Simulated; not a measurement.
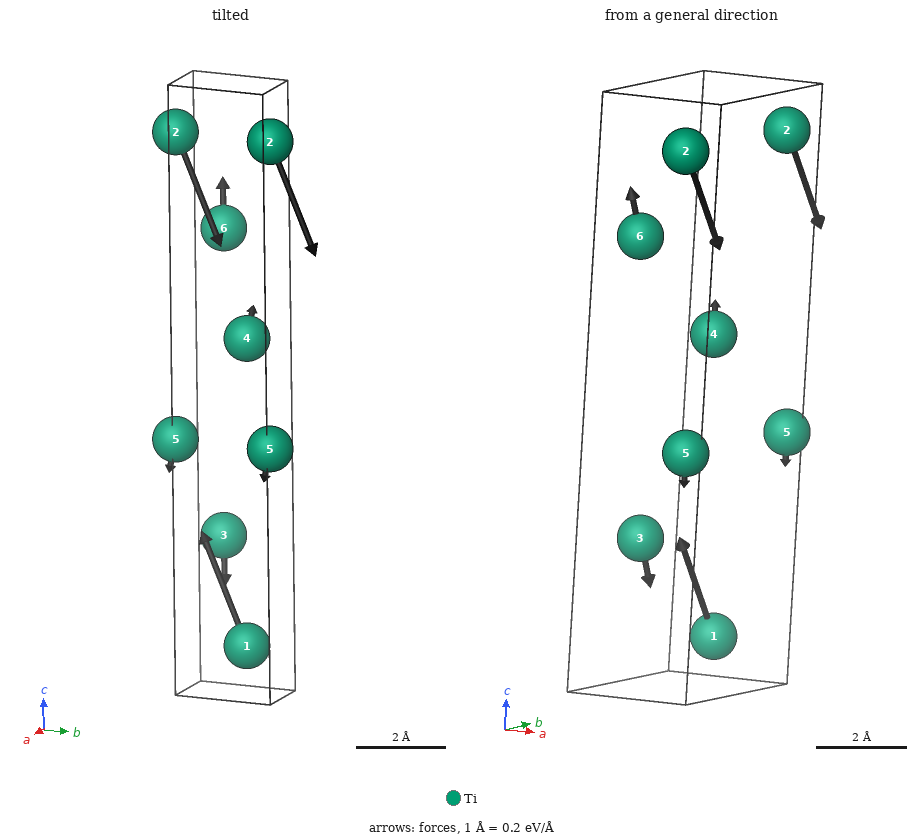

A spheres-only rendering, viewed slightly off an axis and from a general direction. One simulation cell is outlined, and atoms on its boundary appear in each equivalent place. The arrows are the computed forces on the atoms.

System: Ti. The numbers come from DFT PBEsol, scalar-relativistic, plane waves, PAW, using a kinetic-energy cutoff of 420 eV, k-point mesh 23×23×5, Gaussian smearing of 0.15 eV, no spin polarisation.

Is this an equilibrium geometry?

No. The atoms still feel forces of up to about 0.47 eV/Å, far above a usual threshold of 0.01 to 0.03 eV/Å.

Where does the largest force act?

Ti1 and Ti2, about 0.47 eV/Å.

Provenance: a structure as deposited in the Crystallography Open Database. The cell was then strained or its atoms displaced on purpose. It was the input of a calculation with the program.

A run of the PBEsol single point behind this (6 atoms in its input) took 2.4 min (wall time) on 2 threads of Arm Neoverse V2, with a peak memory of 3.4 GiB. The host was shared, so the time is rough. The program was a development build.
